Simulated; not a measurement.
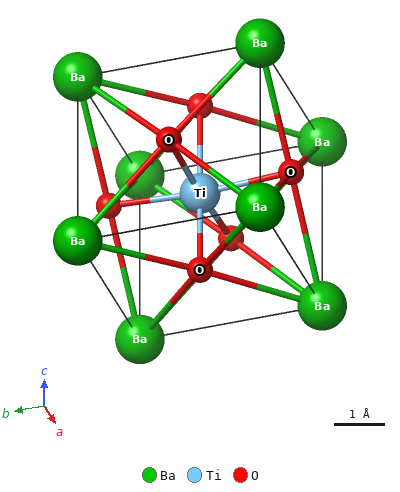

**Figure 1.** The structure (ball-and-stick view of the cell of the calculation, seen at an oblique angle).

## BaTiO$_{3}$: single-point calculation

System: BaTiO$_{3}$ (P4mm, 5 atoms in the cell).
Method: DFT LDA, scalar-relativistic, plane waves, PAW, no spin polarisation.

The structure derives from an entry of the Crystallography Open Database.

The input:
```yaml
crystal:
  lattice:
    - [3.9263979275, 0.0, 0.0]
    - [0.0, 3.9263979275, 0.0]
    - [0.0, 0.0, 3.9743093421]
  atoms:
    - { symbol: Ba, position: [0.0, 0.0, 0.0011120632] }
    - { symbol: Ti, position: [0.5, 0.5, 0.4887464658] }
    - { symbol: O, position: [0.5, 0.5, 0.02225294] }
    - { symbol: O, position: [0.5, 0.0, 0.5154442655] }
    - { symbol: O, position: [0.0, 0.5, 0.5154442655] }
basis:
  ecutwfc: 420
  ecutrho_ratio: 4
kpoints:
  mp_grid: { grid: [6, 6, 6] }
  band_path: { path: [VBM, CBM], npoints: 2 }
hamiltonian:
  xc: lda
scf:
  occupations: { method: gaussian, width: 0.05 }
output:
  forces: true
  stress: true
  eigenvalues: true
```

Machine: 2 threads of Intel Xeon @ 2.50GHz (Skylake/Cascade Lake), 189 GiB of memory available, shared host.

Launched with:
```bash
dft run input.yaml --threads 2 --pin off --max-ram 5120MiB --backend cpu --events-out ev --progress --plain --runs-dir out
```

What the program printed:
```
Engine: dft, x86_64-unknown-linux-gnu
Pseudopotentials: kind: paw
Pseudopotential: Ba, paw, valence charge 10, recommended cutoff 420 eV (normal), Ba.paw
Pseudopotential: Ti, paw, valence charge 12, recommended cutoff 420 eV (normal), Ti.paw
Pseudopotential: O, paw, valence charge 6, recommended cutoff 420 eV (normal), O.paw
Functional definition: SPW92
  exchange = slater_x
  correlation = pw_c
Crystal: 5 atoms, lattice volume = 61.270 Å³
Basis set: ecut = 420 eV, 1213 PW (Γ)
Bands: 25, of which v1, the nominal top of the filled ones, is band 20 counted from 1 (19 counted from 0)
Symmetry: 8 space group operations
Space group: P4mm (ITA 99), of the structure as read, at distance tolerance 3.9e-5 Å
k-points: 40 of 216 (time reversal used)
Non-local potential: Ba, projectors of the file, l = 0: 3, l = 1: 2, l = 2: 2, l = 3: 2
Non-local potential: Ti, projectors of the file, l = 0: 3, l = 1: 2, l = 2: 3, l = 3: 1
Non-local potential: O, projectors of the file, l = 0: 2, l = 1: 2, l = 2: 1
PAW form: soft (Blöchl's): semilocal exchange-correlation on the pseudo side does not see the compensation charge
PAW frozen core: Ba, regenerated for the run's functional, and the local potential with it (the file was generated under x = pbe(κ = 0.804, μ = 0.2195149727645171), c = pbe(β = 0.06672455060314922))
PAW frozen core: Ti, regenerated for the run's functional, and the local potential with it (the file was generated under x = pbe(κ = 0.804, μ = 0.2195149727645171), c = pbe(β = 0.06672455060314922))
PAW frozen core: O, regenerated for the run's functional, and the local potential with it (the file was generated under x = pbe(κ = 0.804, μ = 0.2195149727645171), c = pbe(β = 0.06672455060314922))
PAW one-centre angular grid: Ba, 194 points (default); XC on 64 Gauss nodes
PAW one-centre angular grid: Ti, 590 points (default); XC on 64 Gauss nodes
PAW one-centre angular grid: O, 110 points (default); XC on 64 Gauss nodes
Initial density: superposition of atomic densities (neutral atoms: chi_scale 0, normalization atom), corrected by the library's trained network
Initial wavefunctions: pseudopotential atomic-orbital guess
Functional: x = slater, c = lda
SCF iter   1: F=—  HF=-9904.544664 eV  |F-HF|=—  |Δ(HF+E_count)|=         —  Δρ=1.87e-2  dr2=2.06e-1  ethr=1.77e-3  ⟨swp⟩=6.3  Hψ=5018  notcnv=0
preconditioner: auto → Resta (q_TF=auto, 2.541 Å⁻¹)  ε∞=5.9  [insulator: Δε(μ)=1.595 eV  Ē_g=12.082 eV  σ=0.050 eV  W_gap=1.00  n_scr=18 (ndim 8)  ℏωp=26.8 eV  f_vac=0.000  D(μ)=0.00/eV (n_scr^D=0)  ε∞_Penn≈5.9]
SCF iter   2: F=—  HF=-9904.506755 eV  |F-HF|=—  |Δ(HF+E_count)|=   3.79e-2  Δρ=5.96e-3  dr2=2.62e-2  ethr=5.15e-4  ⟨swp⟩=2.8  Hψ=1942  notcnv=0  defer=39
SCF iter   3: F=—  HF=-9904.502664 eV  |F-HF|=—  |Δ(HF+E_count)|=   4.09e-3  Δρ=2.08e-3  dr2=3.38e-3  ethr=6.54e-5  ⟨swp⟩=2.0  Hψ=1032  notcnv=0  defer=40
SCF iter   4: F=—  HF=-9904.502000 eV  |F-HF|=—  |Δ(HF+E_count)|=   6.64e-4  Δρ=1.85e-4  dr2=3.27e-5  ethr=8.44e-6  ⟨swp⟩=2.0  Hψ=1351  notcnv=0  defer=40
SCF iter   5: F=—  HF=-9904.501996 eV  |F-HF|=—  |Δ(HF+E_count)|=   3.76e-6  Δρ=3.84e-5  dr2=8.68e-7  ethr=8.17e-8  ⟨swp⟩=2.1  Hψ=1590  notcnv=0  defer=40
SCF iter   6: F=-9904.501996 eV  HF=-9904.501996 eV  |F-HF|=4.03e-8  |Δ(HF+E_count)|=   3.17e-7  Δρ=1.15e-5  dr2=6.02e-8  ethr=2.50e-10  ⟨swp⟩=10.6  Hψ=5761  notcnv=0
SCF 1 converged in 6 iterations: F = -9904.501996 eV  dr2 = 6.02e-8
  greatest PAW one-centre occupation: 0.999 electrons in one spin orbital (limit 2), on the Ti atom at site 1 (counted from 0), in its partial waves of l = 0
NSCF: frozen V_eff on 40 k-points
NSCF: frozen V_eff on 40 k-points
NSCF: frozen V_eff on 40 k-points
NSCF: frozen V_eff on 40 k-points
NSCF: frozen V_eff on 36 k-points
NSCF: frozen V_eff on 10 k-points
NSCF: frozen V_eff on 10 k-points
NSCF: frozen V_eff on 10 k-points
NSCF: frozen V_eff on 10 k-points
NSCF: frozen V_eff on 5 k-points
NSCF: frozen V_eff on 3 k-points
SCF converged after 6 iterations
Free energy (F): -9904.501996 eV
Harris-Foulkes:  -9904.501996 eV  (|F-HF|=4.03e-8)
Internal energy: -9904.501996 eV  (E = F + TS)
E sigma→0 (E₀):  -9904.501996 eV
Fermi energy:    11.562633 eV
--- Per-component energies (eV) ---
  E_band       = -122.753894
  E_kinetic    = 970.630098
  E_local      = -2050.916611  (includes V_loc(G=0)·N_el)
  E_nonlocal   = 216.537563
  E_hartree    = 800.930687
  E_xc         = -486.534145
  E_vxc        = -544.310295  (∫ρ·V_xc dr)
  E_paw        = -6495.506195  (= ΣΔE_a)
  E_vpaw       = -316.563695  (= ΣTr[D̂ρ^β])
  E_aug_tail   = 0.007518  (compensation charges beyond the density's cutoff)
  E_ewald      = -2860.550143
  E_core_change = 0.899230  (= ΣΔE_core)
  E_smearing   = -0.000000  (= −TS)
  E_closure    = -0.000000  (closes the sum)
  Σ components = -9904.501996   (vs F -9904.501996, Δ=0.00e0)
--- Forces (eV/Å), atoms counted from 1 ---
  atom   1  Ba     0.00000000     0.00000000    -0.00055749
  atom   2  Ti    -0.00000000     0.00000000    -0.00365443
  atom   3  O     -0.00000000     0.00000000     0.00068223
  atom   4  O      0.00000000     0.00000000     0.00179172
  atom   5  O      0.00000000     0.00000000     0.00179172
  max |Σ_I F_I| component: 5.38e-5 eV/Å
--- Stress (GPa, compression-positive) ---
       -0.010053       0.000000      -0.000000
        0.000000      -0.010053       0.000000
        0.000000       0.000000      -0.003690
  P = ⅓ Tr σ = -0.0079 GPa (-0.079 kbar)
--- Band table (eV; the first three rows and the last of 40) ---
  k-point 0: bands = ["-45.0415", "-21.6595", "-21.6170", "-21.6170", "-13.8977", "-6.0604", "-5.3982", "-5.3560", "0.9083", "0.9363", "0.9363", "8.3389", "8.3657", "8.3657", "9.2524", "9.2524", "9.3501", "10.3746", "10.3922", "10.3922", "12.4868", "12.7379", "12.7379", "15.0766", "15.1331"]
  k-point 1: bands = ["-45.0413", "-21.6750", "-21.6163", "-21.6163", "-13.8611", "-6.1023", "-5.3643", "-5.3465", "0.9824", "0.9824", "1.0592", "7.8529", "8.2558", "8.2558", "8.9981", "8.9981", "9.1176", "9.7981", "10.2746", "10.2746", "12.5212", "13.2045", "13.2045", "15.0787", "15.7953"]
  k-point 2: bands = ["-45.0407", "-21.7058", "-21.6149", "-21.6149", "-13.7861", "-6.2849", "-5.3272", "-5.1704", "1.0786", "1.0786", "1.3570", "6.9263", "7.9380", "7.9380", "8.7161", "8.7166", "8.7166", "8.9676", "10.0608", "10.0608", "12.5922", "14.0271", "14.0271", "15.0813", "16.7779"]
  k-point 39: bands = ["-45.0380", "-21.7118", "-21.6783", "-21.6783", "-13.5581", "-5.1305", "-5.0382", "-5.0382", "0.0316", "0.0316", "0.0935", "6.0185", "6.6473", "6.6668", "8.2438", "8.2783", "8.2783", "10.5089", "10.5089", "10.6385", "15.1247", "15.1247", "15.1522", "17.4595", "17.5883"]
```

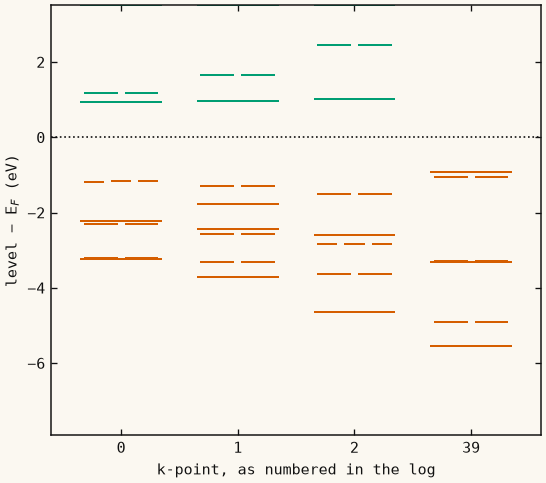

**Figure 2.** Kohn–Sham levels near the Fermi level (dotted) at the few k-points that the log prints; levels within 0.02 eV of each other stand side by side. Among these points the highest filled and lowest empty levels are 1.85 eV apart, which is the gap on the mesh.

Summary:

| quantity | value |
| --- | --- |
| outcome | converged |
| space group (tolerance 0.01 Å) | P4mm (99) |
| electrons treated | 40 |
| free energy | −9904.5020 eV |
| Fermi energy | 11.563 eV |
| gap on the k-point mesh | 1.85 eV |
| gap on the band path | 1.85 eV |
| pressure | −0.01 GPa |
| largest force (length of the vector) | 0.004 eV/Å |
| wall time | 20 s (CPU time 38 s) |
| peak memory | 0.41 GiB |
